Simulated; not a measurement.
# CH7MoN3: one molecule under many settings

How do the results and run time of CH7MoN3 respond when the settings are drawn wide?

Method: the settings change from run to run; program: unnamed code, Gaussian basis.

## Step 1: The relaxed structure

An earlier PBE0-D4 in a triple-zeta def2 set relaxation fixed the geometry. Mo takes a core potential in def2 sets; no spin-orbit term is included.

SMILES `[CH3][Mo](=[NH])(=[NH])[NH2]`, 12 atoms, charge 0, spin multiplicity 1.

Atoms are counted from 1 here; the program's logs count them from 0.

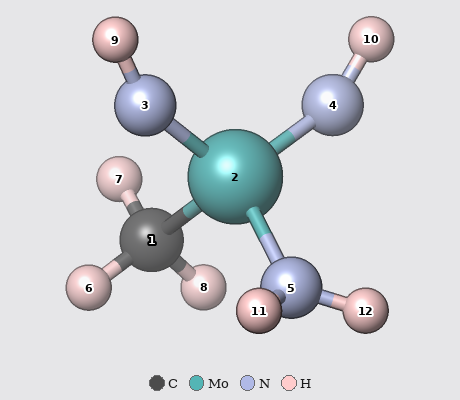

The geometry (carbon dark grey, molybdenum teal, nitrogen light blue, hydrogen pink); atoms are numbered from 1 in the order of the file.

## Step 2: B97/STO-3G

Options: multiplicity 3.

Input file in.yaml:

```yaml
crystal:
  periodic: [false, false, false]
  atoms:
    - {symbol: C, position_ang: [-1.513608, 0.755295, 0.462880]}
    - {symbol: Mo, position_ang: [0.392026, -0.059253, 0.017474]}
    - {symbol: N, position_ang: [0.949499, -0.715473, 1.518862]}
    - {symbol: N, position_ang: [1.311984, 1.279194, -0.580504]}
    - {symbol: N, position_ang: [0.204490, -1.441996, -1.328843]}
    - {symbol: H, position_ang: [-2.164161, -0.038611, 0.838595]}
    - {symbol: H, position_ang: [-1.436435, 1.537773, 1.219695]}
    - {symbol: H, position_ang: [-1.942125, 1.183003, -0.447113]}
    - {symbol: H, position_ang: [1.578051, -0.779200, 2.307702]}
    - {symbol: H, position_ang: [2.072526, 1.944413, -0.559539]}
    - {symbol: H, position_ang: [0.209721, -2.427525, -1.110576]}
    - {symbol: H, position_ang: [0.414930, -1.292719, -2.304733]}
basis:
  gaussian: {orbitals: STO-3G}
magnetization: {spin_polarized: true, initial_magnetization: 2}
hamiltonian: {xc: {name: B97}}
```

Run with:

```
$ dft run in.yaml --threads 4 --pin off --events-out ev --progress --plain --max-ram 11315MiB
```

Standard output:

```text
Functional definition: B97
  name "B97"
  cite "Becke, J. Chem. Phys. 107, 8554 (1997) doi:10.1063/1.475007"
  parameter cx = 0.1943
  parameter cx0 = 0.8094
  parameter cx1 = 0.5073
  parameter cx2 = 0.7481
  parameter css0 = 0.1737
  parameter css1 = 2.3487
  parameter css2 = -2.4868
  parameter cos0 = 0.9454
  parameter cos1 = 0.7471
  parameter cos2 = -4.5961
  exchange = spin_sum(e_x_unif_s*poly(b97_u_x, cx0, cx1, cx2)) + cx*exact_x
  correlation = spin_sum(e_c_pw_same_spin*poly(b97_u_same, css0, css1, css2))
      + integral(e_c_pw_opposite_spin*poly(b97_u_opposite, cos0, cos1, cos2))
703 factors; integrals over basis functions are off by at most 4.8e-4 eV
mean field evaluation 1: about -112689.5878 eV, gradient 3.1e1 eV
mean field evaluation 2: about -112619.1241 eV, gradient 1.2e2 eV
mean field evaluation 4: about -112694.9105 eV, gradient 8.0e0 eV
mean field evaluation 8: about -112695.3994 eV, gradient 1.0e0 eV
mean field evaluation 16: about -112695.3997 eV, gradient 1.6e-1 eV
mean field evaluation 32: about -112695.4001 eV, gradient 1.7e-4 eV
mean field evaluation 64: about -112695.2948 eV, gradient 4.1e-1 eV
mean field -112695.40010066 eV, -4141.4795660133 hartree, gradient 3.7e-6 eV, S^2 2.023267; 8 other end points of the search recorded, 0 dependent functions left out
reference -112695.40011875 eV, -4141.4795666784 hartree; 39, 37 occupied and 15, 17 virtual orbitals, 703 factors
Total energy: -112695.40011875 eV, -4141.4795666784 hartree
```

Wall time 14 s (4 threads of Arm Neoverse V2, shared host).

⟨S²⟩ 2.023.

## Step 3: wB97X/def2-TZVP

Options: multiplicity 3, a grid of angular degree 11.

Edit in.yaml of step 2 so:

```diff
@@ -16,4 +16,5 @@
 basis:
-  gaussian: {orbitals: STO-3G}
+  gaussian: {orbitals: def2-TZVP, final_grid: {core_spheres: 5, valence_spheres: 4, degree: 11}}
 magnetization: {spin_polarized: true, initial_magnetization: 2}
-hamiltonian: {xc: {name: B97}}
+hamiltonian: {xc: {name: wB97X}}
+output: {forces: true}
```

The command is unchanged.

Standard output, shortened:

```text
Functional definition: wB97X
  name "wB97X"
  cite "Chai & Head-Gordon, J. Chem. Phys. 128, 084106 (2008) doi:10.1063/1.2834918"
  cite "Becke, J. Chem. Phys. 107, 8554 (1997) doi:10.1063/1.475007"
[...]
  # The coefficients of nought are those of the uniform gas.
[...]
      + exact_x_lr(omega)
[...]
      + integral(e_c_pw_opposite_spin*poly(b97_u_opposite, 1, cos1, cos2, cos3, cos4))
1293 factors; their error is unknown
356 factors; integrals over basis functions are off by at most 9.8e-6 eV
[...]
mean field -7474.99166594 eV, -274.7008769920 hartree, gradient 6.8e-6 eV, S^2 2.010345; 6 other end points of the search recorded, 0 dependent functions left out
[...]
reference -7474.99161294 eV, -274.7008750442 hartree; 25, 23 occupied and 181, 183 virtual orbitals, 1293 factors
Total energy: -7474.99161294 eV, -274.7008750442 hartree
[...]
Atom 2 at     0.949499    -0.715473     1.518862 Å, force    -0.062119    -0.316355     0.151930 eV/Å
Atom 3 at     1.311984     1.279194    -0.580504 Å, force     4.398426     6.341514    -2.603863 eV/Å
Atom 4 at     0.204490    -1.441996    -1.328843 Å, force     0.018357    -1.143119    -0.961866 eV/Å
Atom 5 at    -2.164161    -0.038611     0.838595 Å, force    -0.034413     0.122445    -0.064730 eV/Å
Atom 6 at    -1.436435     1.537773     1.219695 Å, force    -0.164692     0.069146     0.010948 eV/Å
Atom 7 at    -1.942125     1.183003    -0.447113 Å, force    -0.010024    -0.025406    -0.029721 eV/Å
Atom 8 at     1.578051    -0.779200     2.307702 Å, force    -0.143324    -0.003974     0.028546 eV/Å
Atom 9 at     2.072526     1.944413    -0.559539 Å, force     0.004458     0.110112    -0.361822 eV/Å
Atom 10 at     0.209721    -2.427525    -1.110576 Å, force     0.130935     0.093473    -0.076032 eV/Å
Atom 11 at     0.414930    -1.292719    -2.304733 Å, force    -0.233237    -0.028039     0.002455 eV/Å
Dipole moment:     0.508049     0.214862    -0.304797 e Å
```

Run time: 38 s. Hardware: 4 threads of Arm Neoverse V2, shared host; peak memory 0.93 GiB.

Largest force 8.145 eV/Å, dipole 3.03 D, ⟨S²⟩ 2.010.

## Step 4: rPW86-PBE/def2-SVPD

This run has D4 dispersion.

Edit in.yaml of step 3 so:

```diff
@@ -16,5 +16,3 @@
 basis:
-  gaussian: {orbitals: def2-TZVP, final_grid: {core_spheres: 5, valence_spheres: 4, degree: 11}}
-magnetization: {spin_polarized: true, initial_magnetization: 2}
-hamiltonian: {xc: {name: wB97X}}
-output: {forces: true}
+  gaussian: {orbitals: def2-SVPD}
+hamiltonian: {xc: {name: rPW86-PBE}, dispersion: d4}
```

The command is unchanged.

Standard output:

```text
Functional definition: rPW86-PBE
  name "rPW86-PBE"
  cite "Murray, Lee & Langreth, J. Chem. Theory Comput. 5, 2754 (2009) doi:10.1021/ct900365q"
  cite "Perdew, Burke & Ernzerhof, Phys. Rev. Lett. 77, 3865 (1996) doi:10.1103/PhysRevLett.77.3865"
  parent pbe
  exchange = rpw86_x
  correlation = pbe_c
1448 factors; their error is unknown
mean field evaluation 1: about -7457.3776 eV, gradient 1.3e2 eV
mean field evaluation 2: about -7255.1366 eV, gradient 2.9e2 eV
mean field evaluation 4: about -7488.7169 eV, gradient 3.0e1 eV
mean field evaluation 8: about -7490.6813 eV, gradient 2.6e0 eV
mean field evaluation 16: about -7490.6351 eV, gradient 8.7e-3 eV
mean field -7490.63510652 eV, -275.2757628298 hartree, gradient 3.6e-5 eV, S^2 0.000000; 0 other end points of the search recorded, 0 dependent functions left out
reference -7490.63526229 eV, -275.2757685541 hartree; 24, 24 occupied and 146, 146 virtual orbitals, 1448 factors
Total energy: -7490.97711687 eV, -275.2883314784 hartree
```

Run time: 5.5 s. Hardware: 4 threads of Arm Neoverse V2, shared host.

## Step 5: B97/STO-3G

Edit in.yaml of step 4 so:

```diff
@@ -16,3 +16,4 @@
 basis:
-  gaussian: {orbitals: def2-SVPD}
-hamiltonian: {xc: {name: rPW86-PBE}, dispersion: d4}
+  gaussian: {orbitals: STO-3G}
+hamiltonian: {xc: {name: B97}}
+output: {forces: true}
```

Same command.

Standard output, shortened:

```text
Functional definition: B97
  name "B97"
  cite "Becke, J. Chem. Phys. 107, 8554 (1997) doi:10.1063/1.475007"
[...]
      + integral(e_c_pw_opposite_spin*poly(b97_u_opposite, cos0, cos1, cos2))
703 factors; integrals over basis functions are off by at most 4.8e-4 eV
[...]
mean field -112699.91006718 eV, -4141.6453042263 hartree, gradient 1.7e-5 eV, S^2 0.000000; 0 other end points of the search recorded, 0 dependent functions left out
[...]
reference -112699.91008525 eV, -4141.6453048900 hartree; 38, 38 occupied and 16, 16 virtual orbitals, 703 factors
Total energy: -112699.91008525 eV, -4141.6453048900 hartree
Atom 0 at    -1.513608     0.755295     0.462880 Å, force     0.743534    -0.280922    -0.140126 eV/Å
Atom 1 at     0.392026    -0.059253     0.017474 Å, force     0.852527    -0.071556     0.081620 eV/Å
Atom 2 at     0.949499    -0.715473     1.518862 Å, force    -1.886694     0.941184    -3.499732 eV/Å
Atom 3 at     1.311984     1.279194    -0.580504 Å, force    -2.614468    -3.058091     0.712967 eV/Å
Atom 4 at     0.204490    -1.441996    -1.328843 Å, force    -0.302154     2.543459     2.366107 eV/Å
Atom 5 at    -2.164161    -0.038611     0.838595 Å, force    -0.319051    -0.117300     0.092571 eV/Å
Atom 6 at    -1.436435     1.537773     1.219695 Å, force    -0.126513     0.255392     0.220648 eV/Å
Atom 7 at    -1.942125     1.183003    -0.447113 Å, force    -0.273999     0.138127    -0.175409 eV/Å
Atom 8 at     1.578051    -0.779200     2.307702 Å, force     1.553933    -0.206094     2.019097 eV/Å
Atom 9 at     2.072526     1.944413    -0.559539 Å, force     1.901186     1.708571     0.002113 eV/Å
Atom 10 at     0.209721    -2.427525    -1.110576 Å, force     0.056896    -1.914402     0.199685 eV/Å
Atom 11 at     0.414930    -1.292719    -2.304733 Å, force     0.414803     0.061632    -1.879539 eV/Å
Dipole moment:     0.334556    -0.198351    -0.131304 e Å
```

It took 2.7 s on 4 threads of Arm Neoverse V2, shared host.

Largest force 4.086 eV/Å, dipole 1.97 D.

## Step 6: r2SCANh/STO-3G

Options: D4 dispersion, high accuracy.

Edit in.yaml of step 5 so:

```diff
@@ -17,3 +17,4 @@
   gaussian: {orbitals: STO-3G}
-hamiltonian: {xc: {name: B97}}
+hamiltonian: {xc: {name: r2SCANh}, dispersion: d4}
+accuracy: high
 output: {forces: true}
```

Launched as before.

Standard output, shortened:

```text
Functional definition: r2SCANh
  name "r2SCANh"
  cite "Bursch, Neugebauer, Ehlert & Grimme, J. Chem. Phys. 156, 134105 (2022) doi:10.1063/5.0086040"
  cite "Furness, Kaplan, Ning, Perdew & Sun, J. Phys. Chem. Lett. 11, 8208 (2020) doi:10.1021/acs.jpclett.0c02405"
  cite "Furness, Kaplan, Ning, Perdew & Sun, J. Phys. Chem. Lett. 11, 9248 (2020) doi:10.1021/acs.jpclett.0c03077"
  parent r2scan
[...]
1220 factors; integrals over basis functions are off by at most 4.8e-9 eV
[...]
mean field -112705.12525991 eV, -4141.8369590241 hartree, gradient 3.0e-8 eV, S^2 0.000000; 0 other end points of the search recorded, 0 dependent functions left out
[...]
reference -112705.12526048 eV, -4141.8369590449 hartree; 38, 38 occupied and 16, 16 virtual orbitals, 1220 factors
Total energy: -112705.20543632 eV, -4141.8399054528 hartree
[...]
Atom 2 at     0.949499    -0.715473     1.518862 Å, force    -1.853714     1.007396    -3.542844 eV/Å
Atom 3 at     1.311984     1.279194    -0.580504 Å, force    -2.601617    -3.101719     0.785321 eV/Å
Atom 4 at     0.204490    -1.441996    -1.328843 Å, force    -0.264999     2.469673     2.302411 eV/Å
Atom 5 at    -2.164161    -0.038611     0.838595 Å, force    -0.175093     0.015987     0.019479 eV/Å
Atom 6 at    -1.436435     1.537773     1.219695 Å, force    -0.115576     0.103224     0.077937 eV/Å
Atom 7 at    -1.942125     1.183003    -0.447113 Å, force    -0.170183     0.050589    -0.016085 eV/Å
Atom 8 at     1.578051    -0.779200     2.307702 Å, force     1.392309    -0.166420     1.781799 eV/Å
Atom 9 at     2.072526     1.944413    -0.559539 Å, force     1.695526     1.505204     0.020773 eV/Å
Atom 10 at     0.209721    -2.427525    -1.110576 Å, force     0.074238    -1.612684     0.143733 eV/Å
Atom 11 at     0.414930    -1.292719    -2.304733 Å, force     0.370677     0.023424    -1.577778 eV/Å
Dipole moment:     0.328377    -0.197598    -0.131661 e Å
```

It took 6.5 s on 4 threads of Arm Neoverse V2, shared host.

Largest force 4.124 eV/Å, dipole 1.95 D.

## Step 7: wB97M-V/def2-TZVPP

Options: a point charge of 1.00 e beside it, high accuracy.

Edit in.yaml of step 6 so:

```diff
@@ -16,4 +16,4 @@
 basis:
-  gaussian: {orbitals: STO-3G}
-hamiltonian: {xc: {name: r2SCANh}, dispersion: d4}
+  gaussian: {orbitals: def2-TZVPP, point_charges: [{charge: 1.00, position_ang: [6.923, -0.536, -0.156]}]}
+hamiltonian: {xc: {name: wB97M-V}}
 accuracy: high
```

Launched as before.

Standard output, shortened:

```text
Functional definition: wB97M-V
  name "wB97M-V"
  cite "Mardirossian & Head-Gordon, J. Chem. Phys. 144, 214110 (2016) doi:10.1063/1.4952647"
  cite "Becke, J. Chem. Phys. 107, 8554 (1997) doi:10.1063/1.475007"
  cite "Vydrov & Van Voorhis, J. Chem. Phys. 133, 244103 (2010) doi:10.1063/1.3521275"
  # Of w^i u^j: cxij and so on, Table III.
[...]
  gx(w, u) = 1 - cx + cx01*u + cx10*w
  gss(w, u) = css00 + css04*u^4 + css10*w + css20*w^2 + css43*w^4*u^3
  gos(w, u) = cos00 + cos10*w + (cos20 + cos21*u)*w^2 + (cos60 + cos61*u)*w^6
[...]
      + integral(e_c_pw_mod_opposite_spin*gos(b97_w_opposite, b97_u_opposite)) + vv10(b, c)
4939 factors; integrals over basis functions are off by at most 4.3e-8 eV
565 factors; integrals over basis functions are off by at most 2.7e-9 eV
[...]
Atom 2 at     0.949499    -0.715473     1.518862 Å, force     0.131736     0.033941    -0.118648 eV/Å
Atom 3 at     1.311984     1.279194    -0.580504 Å, force     0.184410    -0.050585     0.003044 eV/Å
Atom 4 at     0.204490    -1.441996    -1.328843 Å, force     0.165642    -0.000333     0.029052 eV/Å
Atom 5 at    -2.164161    -0.038611     0.838595 Å, force     0.056954     0.071913    -0.034008 eV/Å
Atom 6 at    -1.436435     1.537773     1.219695 Å, force    -0.018385    -0.065955    -0.064202 eV/Å
Atom 7 at    -1.942125     1.183003    -0.447113 Å, force     0.034970    -0.038354     0.080702 eV/Å
Atom 8 at     1.578051    -0.779200     2.307702 Å, force    -0.128825     0.002269     0.022639 eV/Å
Atom 9 at     2.072526     1.944413    -0.559539 Å, force    -0.144415     0.045693    -0.001912 eV/Å
Atom 10 at     0.209721    -2.427525    -1.110576 Å, force    -0.071981     0.006397    -0.027856 eV/Å
Atom 11 at     0.414930    -1.292719    -2.304733 Å, force    -0.084257    -0.017143    -0.002309 eV/Å
Dipole moment:    -0.002289    -0.151234    -0.106372 e Å
```

It took 1.8 min on 4 threads of Arm Neoverse V2, shared host; peak memory 3.1 GiB.

Largest force 0.191 eV/Å, dipole 0.89 D.

## Step 8: PBE0/def2-SVPD

Set apart from the defaults: coordinates scaled by 1.25.

Input file in.yaml:

```yaml
crystal:
  periodic: [false, false, false]
  atoms:
    - {symbol: C, position_ang: [-1.892010, 0.944119, 0.578600]}
    - {symbol: Mo, position_ang: [0.490032, -0.074067, 0.021842]}
    - {symbol: N, position_ang: [1.186873, -0.894341, 1.898578]}
    - {symbol: N, position_ang: [1.639981, 1.598992, -0.725630]}
    - {symbol: N, position_ang: [0.255613, -1.802495, -1.661054]}
    - {symbol: H, position_ang: [-2.705201, -0.048263, 1.048244]}
    - {symbol: H, position_ang: [-1.795543, 1.922216, 1.524618]}
    - {symbol: H, position_ang: [-2.427656, 1.478754, -0.558892]}
    - {symbol: H, position_ang: [1.972564, -0.974000, 2.884628]}
    - {symbol: H, position_ang: [2.590658, 2.430516, -0.699424]}
    - {symbol: H, position_ang: [0.262152, -3.034406, -1.388220]}
    - {symbol: H, position_ang: [0.518663, -1.615899, -2.880916]}
basis:
  gaussian: {orbitals: def2-SVPD}
hamiltonian: {xc: {name: PBE0}}
```

Same command.

Standard output:

```text
Functional definition: PBE0
  name "PBE0"
  cite "Adamo & Barone, J. Chem. Phys. 110, 6158 (1999) doi:10.1063/1.478522"
  cite "Perdew, Burke & Ernzerhof, Phys. Rev. Lett. 77, 3865 (1996) doi:10.1103/PhysRevLett.77.3865"
  parent pbe
  parameter a = 0.25
  parameter kappa = 0.804
  parameter beta = 0.06672455060314922
  exchange = (1 - a)*pbe_x(kappa = kappa, mu = beta*pi^2/3) + a*exact_x
  correlation = pbe_c(beta = beta)
1484 factors; their error is unknown
mean field evaluation 1: about -7420.4530 eV, gradient 1.2e2 eV
mean field evaluation 2: about -7076.4632 eV, gradient 3.1e2 eV
mean field evaluation 4: about -7430.1075 eV, gradient 1.1e2 eV
mean field evaluation 8: about -7442.6995 eV, gradient 7.5e1 eV
mean field evaluation 16: about -7453.7865 eV, gradient 2.4e-5 eV
mean field -7453.78646903 eV, -273.9216003789 hartree, gradient 2.4e-5 eV, S^2 0.000000; 0 other end points of the search recorded, 0 dependent functions left out
reference -7453.78652133 eV, -273.9216023010 hartree; 24, 24 occupied and 146, 146 virtual orbitals, 1484 factors
Total energy: -7453.78652133 eV, -273.9216023010 hartree
```

Run time: 3 s. Hardware: 4 threads of Arm Neoverse V2, shared host.

## Step 9: LC-wPBE/def2-mTZVPP

Options: multiplicity 3.

Input file in.yaml:

```yaml
crystal:
  periodic: [false, false, false]
  atoms:
    - {symbol: C, position_ang: [-1.513608, 0.755295, 0.462880]}
    - {symbol: Mo, position_ang: [0.392026, -0.059253, 0.017474]}
    - {symbol: N, position_ang: [0.949499, -0.715473, 1.518862]}
    - {symbol: N, position_ang: [1.311984, 1.279194, -0.580504]}
    - {symbol: N, position_ang: [0.204490, -1.441996, -1.328843]}
    - {symbol: H, position_ang: [-2.164161, -0.038611, 0.838595]}
    - {symbol: H, position_ang: [-1.436435, 1.537773, 1.219695]}
    - {symbol: H, position_ang: [-1.942125, 1.183003, -0.447113]}
    - {symbol: H, position_ang: [1.578051, -0.779200, 2.307702]}
    - {symbol: H, position_ang: [2.072526, 1.944413, -0.559539]}
    - {symbol: H, position_ang: [0.209721, -2.427525, -1.110576]}
    - {symbol: H, position_ang: [0.414930, -1.292719, -2.304733]}
basis:
  gaussian: {orbitals: def2-mTZVPP}
magnetization: {spin_polarized: true, initial_magnetization: 2}
hamiltonian: {xc: {name: LC-wPBE}}
```

Launched as before.

Standard output, shortened:

```text
Functional definition: LC-wPBE
  name "LC-wPBE"
  cite "Vydrov & Scuseria, J. Chem. Phys. 125, 234109 (2006) doi:10.1063/1.2409292"
  cite "Heyd & Scuseria, J. Chem. Phys. 120, 7274 (2004) doi:10.1063/1.1668634"
  cite "Ernzerhof & Perdew, J. Chem. Phys. 109, 3313 (1998) doi:10.1063/1.476928"
  cite "Perdew, Burke & Ernzerhof, Phys. Rev. Lett. 77, 3865 (1996) doi:10.1103/PhysRevLett.77.3865"
  parent pbe
[...]
1347 factors; their error is unknown
538 factors; integrals over basis functions are off by at most 2.0e-5 eV
[...]
mean field -7472.50935608 eV, -274.6096537870 hartree, gradient 6.1e-6 eV, S^2 2.009489; 6 other end points of the search recorded, 0 dependent functions left out
reference -7472.50935609 eV, -274.6096537875 hartree; 25, 23 occupied and 134, 136 virtual orbitals, 1347 factors
Total energy: -7472.50935609 eV, -274.6096537875 hartree
```

It took 22 s on 4 threads of Arm Neoverse V2, shared host.

⟨S²⟩ 2.009.

## Step 10: revPBE0/def2-TZVPP

This run has the search for lower states set to full.

Edit in.yaml of step 9 so:

```diff
@@ -16,4 +16,5 @@
 basis:
-  gaussian: {orbitals: def2-mTZVPP}
-magnetization: {spin_polarized: true, initial_magnetization: 2}
-hamiltonian: {xc: {name: LC-wPBE}}
+  gaussian: {orbitals: def2-TZVPP}
+hamiltonian: {xc: {name: revPBE0}}
+scf: {lower_state_search: full}
+output: {forces: true}
```

Launched as before.

Standard output, shortened:

```text
Functional definition: revPBE0
  name "revPBE0"
  cite "Zhang & Yang, Phys. Rev. Lett. 80, 890 (1998) doi:10.1103/PhysRevLett.80.890"
  cite "Adamo & Barone, J. Chem. Phys. 110, 6158 (1999) doi:10.1063/1.478522"
  cite "Perdew, Burke & Ernzerhof, Phys. Rev. Lett. 77, 3865 (1996) doi:10.1103/PhysRevLett.77.3865"
[...]
1427 factors; their error is unknown
[...]
mean field -7478.81367934 eV, -274.8413333936 hartree, gradient 3.2e-5 eV, S^2 0.000000; 3 other end points of the search recorded, 0 dependent functions left out
[...]
reference -7478.81375407 eV, -274.8413361400 hartree; 24, 24 occupied and 254, 254 virtual orbitals, 1427 factors
Total energy: -7478.81375407 eV, -274.8413361400 hartree
Atom 0 at    -1.513608     0.755295     0.462880 Å, force    -0.101320     0.044936     0.024027 eV/Å
Atom 1 at     0.392026    -0.059253     0.017474 Å, force     0.103500     0.051414     0.069324 eV/Å
Atom 2 at     0.949499    -0.715473     1.518862 Å, force     0.017968    -0.037680     0.056597 eV/Å
Atom 3 at     1.311984     1.279194    -0.580504 Å, force     0.032725     0.052427    -0.036163 eV/Å
Atom 4 at     0.204490    -1.441996    -1.328843 Å, force    -0.023130    -0.107672    -0.105434 eV/Å
Atom 5 at    -2.164161    -0.038611     0.838595 Å, force    -0.014891     0.008613     0.001352 eV/Å
Atom 6 at    -1.436435     1.537773     1.219695 Å, force    -0.016236     0.004112     0.000956 eV/Å
Atom 7 at    -1.942125     1.183003    -0.447113 Å, force    -0.016704     0.004991     0.005790 eV/Å
Atom 8 at     1.578051    -0.779200     2.307702 Å, force     0.005784     0.007547    -0.003931 eV/Å
Atom 9 at     2.072526     1.944413    -0.559539 Å, force     0.003956    -0.004728     0.008957 eV/Å
Atom 10 at     0.209721    -2.427525    -1.110576 Å, force     0.007190     0.006231    -0.029972 eV/Å
Atom 11 at     0.414930    -1.292719    -2.304733 Å, force     0.001158    -0.030190     0.008498 eV/Å
Dipole moment:     0.214758    -0.160819    -0.116389 e Å
```

Run time: 15 s. Hardware: 4 threads of Arm Neoverse V2, shared host; peak memory 0.95 GiB.

Largest force 0.152 eV/Å, dipole 1.40 D.

## Step 11: The runs in one table

| level | charge | multiplicity | geometry | functions | energy (eV) | time |
| --- | --- | --- | --- | --- | --- | --- |
| B97/STO-3G | 0 | 3 | relaxed | 54 | -112695.400 | 14 s |
| wB97X/def2-TZVP | 0 | 3 | relaxed | 206 | -7474.992 | 38 s |
| rPW86-PBE/def2-SVPD | 0 | 1 | relaxed | 170 | -7490.977 | 5.5 s |
| B97/STO-3G | 0 | 1 | relaxed | 54 | -112699.910 | 2.7 s |
| r2SCANh/STO-3G | 0 | 1 | relaxed | 54 | -112705.205 | 6.5 s |
| wB97M-V/def2-TZVPP | 0 | 1 | relaxed, point charge | 278 | -7476.040 | 1.8 min |
| PBE0/def2-SVPD | 0 | 1 | scaled | 170 | -7453.787 | 3 s |
| LC-wPBE/def2-mTZVPP | 0 | 3 | relaxed | 159 | -7472.509 | 22 s |
| revPBE0/def2-TZVPP | 0 | 1 | relaxed | 278 | -7478.814 | 15 s |

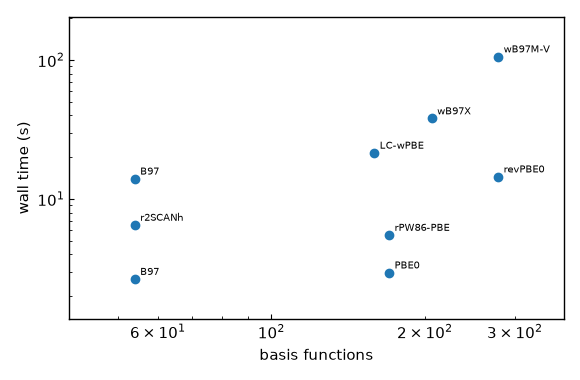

Wall time against the number of basis functions (shared host).

## Step 12: Results

| quantity | value |
| --- | --- |
| runs | 9 |
| quickest | B97/STO-3G, 2.7 s |
| slowest | wB97M-V/def2-TZVPP, 1.8 min |
| spread of total energies, same state and geometry | 105226.4 eV |
| dipole, same state and geometry | 1.40 to 1.97 D |

What this shows: Run time spans a factor of 40, from B97/STO-3G to wB97M-V/def2-TZVPP. The jobs differ in tasks and options as well as level. The totals spread over 105226 eV; they can't be compared across methods or bases. At the PBE0-D4/def2-TZVP geometry and in the same state, the sound runs without point charges leave forces up to 4.12 eV/Å (r2SCANh/STO-3G). At that geometry and state the dipole changes by 40 % between the lowest and highest value.
